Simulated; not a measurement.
# S_i (6-fold void) in SrAl2S4 (Cccm): charge-transition levels and formation energies, part 2 of 2

Aim: at which Fermi levels does S_i (6-fold void) in SrAl2S4 (Cccm) change its charge? The model is a cell of 56 host atoms with 1 S put in.

Place-levels on PBEsol runs: charge-transition levels and formation energies with image-charge correction and potential alignment at the atomic sites.

So far: The starting structure; The runs of each charge state; Placing the levels, PBEsol.

## 3. Placing the levels, PBEsol (continued)

Levels between the charges placed, in eV above the valence top:

|  | gap (eV) | (+1/0) | (0/−1) | (−1/−2) |
| --- | --- | --- | --- | --- |
| PBEsol | 3.80 | 0.16 | 2.81 | 1.39 |

Corrections by state:

| charge | moment (μB) | image terms and alignment (eV) | band filling (eV) | ε used | over the lowest of its charge, as the program ranks them, band filling apart (eV) |
| --- | --- | --- | --- | --- | --- |
| +1 | 1.0 | 0.345 | - | principal values (7.92, 8.46, 9.32) | 0.000 |
| 0 | 0.0 | 0.000 | - | - | 0.000 |
| −1 | 1.0 | 0.044 | - | principal values (7.92, 8.46, 9.32) | 0.000 |
| −2 | 0.0 | 0.357 | - | principal values (7.92, 8.46, 9.32) | 0.000 |

The charged structures listed were also run neutral, and place-levels reads from each pair, by the potential or the spins, how wide the charge is by which they differ; that can be the carrier of either run.

| charge | rms radius (Å) | spread where it is widest against the cell (Å) | wide from (Å) | reading |
| --- | --- | --- | --- | --- |
| +1 | 2.0 | 1.44 | 1.60 | narrow |
| −1 | 2.6 | 1.50 | 1.60 | narrow |
| −2 | 4.0 | 2.32 | 1.60 | wide |

The neutral runs of these pairs need not share the spin of the lowest neutral state, and very wide values only mean spread over the cell.

From the program's caveats on the states, each cut to its opening words:

- charge +1 (1 μB): the far atoms show a dipole or second moment of the defect's charge, for which the correction takes or leaves out 0.067 eV: further moments aren't read, and [...]
- charge +1 (1 μB): its displacements don't fall off away from the defect: farther atoms stand 0.055 Å off the host's places
- charge 0: its alignment with the host at atomic sites is doubtful: a part of the defect, S at [0.0784, 0.0963, 0.2533], stands 4.04 Å off the defect's place or the [...]
- charge 0: its displacements don't fall off away from the defect: farther atoms stand 0.094 Å off the host's places
- charge −1 (1 μB): its displacements don't fall off away from the defect: farther atoms stand 0.013 Å off the host's places
- charge −2: it parts from the run at its places by a charge that spreads by about 2.3 Å along one vector (1.6 Å or more is wide), by its potential at epsilon [5.15, 4.65, [...]
- charge −2: its alignment with the host at atomic sites is doubtful: the mean over the far sites moves by +0.1005 eV from their farther parts to their nearer, more than [...]

Chemical potentials of the elements' reference phases, run alike. Formation energies (elemental references), with the Fermi level at the valence top and at the conduction bottom (gap 3.80 eV):

| charge | at valence top (eV) | at conduction bottom (eV) | correction included (eV) |
| --- | --- | --- | --- |
| +1 | 0.97 | 4.77 | 0.34 |
| 0 | 1.13 | 1.13 | 0.00 |
| −1 | 3.94 | 0.14 | 0.04 |
| −2 | 5.33 | -2.27 | 0.36 |

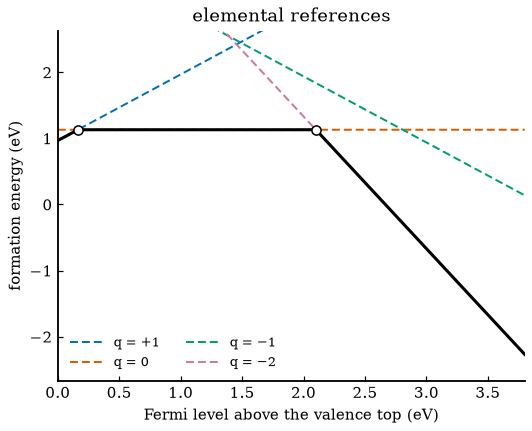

Formation energy against Fermi level; the thick line follows the lowest charge state and circles mark the transition levels.

## 4. Effect of the sampling

The relaxations' own energies give the levels at their sampling, for comparison.

Contents of levels.relax_mesh.yaml:

```yaml
host:
  run: host.relax.run
  levels_from: { run: edges.relax.run }
states: [qm2.relax.run, qm1_M1.relax.run, q0.relax.run, qp1_M1.relax.run]
chemical_potentials:
  S:
    energy: -884.879081
    dataset: "<sha256 of the dataset>"
```

The run is started by

```bash
dft place-levels levels.relax_mesh.yaml -- --threads 4 --pin off --max-ram 7536MiB
```

The log of the run:

```text
(+1/0) 0.163 eV above the valence edge, 3.637 eV under the conduction edge
[...]
formation energy of charge +1: +0.953 eV with the Fermi level at the valence edge
formation energy of charge 0: +1.116 eV with the Fermi level at the valence edge
formation energy of charge -1: +3.918 eV with the Fermi level at the valence edge
formation energy of charge -2: +5.319 eV with the Fermi level at the valence edge
  edges by pbesol of host.levels_from (edges.relax.run), its mesh sampled to repeats of 31.24 Å (the valence edge +0.116 eV and the conduction edge -0.173 eV from those of the host's own run), gap 3.800 eV; the host is sampled to repeats of 11.94 Å
[... the lines on each state left out ...]
```

The job ended after 0.14 s (4 threads of Arm Neoverse V1, shared host).

Levels between neighbouring charges, in eV above the valence top:

|  | gap (eV) | (+1/0) | (0/−1) | (−1/−2) |
| --- | --- | --- | --- | --- |
| one point at (¼, ¼, ¼) | 3.80 | 0.16 | 2.80 | 1.40 |
| a 2×2×2 shifted mesh | 3.80 | 0.16 | 2.81 | 1.39 |

Going from one point at (¼, ¼, ¼) to a 2×2×2 shifted mesh moves the levels that carry no band-filling term by up to 0.01 eV and formation energies against the elements by up to 0.02 eV.

## 5. What a wrong or other choice does

The levels are placed again with one choice changed, to see how much they rest on it.

levels.try0.yaml is levels.point.yaml with these lines changed:

```diff
-epsilon: [5.15, 4.65, 4.64]
-static_epsilon: [9.32, 8.46, 7.92]
+epsilon: 6.39
+static_epsilon: 11.37
```

The run is started by

```bash
dft place-levels levels.try0.yaml -- --threads 4 --pin off --max-ram 7536MiB
```

The log of the run:

```text
(+1/0) 0.202 eV above the valence edge, 3.598 eV under the conduction edge
[...]
formation energy of charge +1: +0.929 eV with the Fermi level at the valence edge
formation energy of charge 0: +1.131 eV with the Fermi level at the valence edge
formation energy of charge -1: +3.904 eV with the Fermi level at the valence edge
formation energy of charge -2: +5.207 eV with the Fermi level at the valence edge
vertical -2 to 0: no energy, since no alignment is typed
vertical -1 to 0: no energy, since no alignment is typed
vertical +1 to 0: no energy, since no alignment is typed
[...]
[... the lines on each state left out ...]
```

It took 0.42 s on 4 threads of Arm Neoverse V1, shared host.

The change: single dielectric constants in place of the tensors, a third over their means.

Levels in eV above the valence top; the changed ones are not the defect's:

|  | gap (eV) | (+1/0) | (0/−1) | (−1/−2) |
| --- | --- | --- | --- | --- |
| changed | 3.80 | 0.20 | 2.77 | 1.30 |
| as set up | 3.80 | 0.16 | 2.81 | 1.39 |

The largest shift is 0.09 eV.

## 6. Results

```yaml
gap_of_the_host: 3.80 eV (PBEsol)
level_plus_1_over_0: 0.16 eV above the valence top
level_0_minus_1: 2.81 eV above the valence top, not a change between lowest states
level_minus_1_minus_2: 1.39 eV above the valence top, not a change between lowest states
level_0_minus_2: 2.10 eV above the valence top
lowest_of_the_charges_placed_just_above_the_valence_top_0p02_ev: +1
lowest_of_the_charges_placed_just_below_the_conduction_bottom_0p02_ev: −2
lowest_formation_energy_at_mid_gap_of_the_charges_run_elemental_references: 1.13 eV
```

**Reading.** Of the charges placed (−2, −1, 0 and +1), the lowest changes at 0.16 eV (+1/0) and 2.10 eV (0/−2) above the valence top, in a gap of 3.80 eV. (+1/0) lies nearer to a band edge than the share of the finite-size correction in it (0.34 eV), and that correction holds for a localised charge alone. (0/−2) passes over charge −1, which lies 0.71 eV above the two there; a lower structure or spin state of it, if missed, would change that. Charges above +1 and below −2 were not placed, so these runs say nothing of levels that involve them. States placed: +1 at 1 μB; 0 at 0 μB; −1 at 1 μB; −2 at 0 μB. Other spin states or structures, where not listed, weren't placed. At charge 0 and +1 the atom put in ends up to 2.0 Å from its starting place, so the name tells the start alone and the levels can join different sites. Going from one point at (¼, ¼, ¼) to a 2×2×2 shifted mesh moves the levels that carry no band-filling term by up to 0.01 eV and formation energies against the elements by up to 0.02 eV. The program doubts the alignment of potentials for at least one state, a sign that the cell is small. What this leaves open: PBEsol makes the gap too small and tends to spread out bound carriers.

[Logs are printed without paths, hosts, clocks, repeated set-up lines and the standing remarks that a program may print on its own settings, such as how far it seeks lower states.]

[Hosts, paths, dates, database ids (printed as entryN), source tags and the programs' standing remarks are cut or masked in the printed files.]

[Where a table of states has a column of steps, it counts the stored structures, which are thinned; the runs took as many ionic steps or more.]

[A defect's name tells the site on which it was built; relaxed atoms can leave that site.]

[For some hosts the program warned that the k-mesh of the response run may be too coarse for force constants and the static dielectric constant; such warnings are not shown here.]
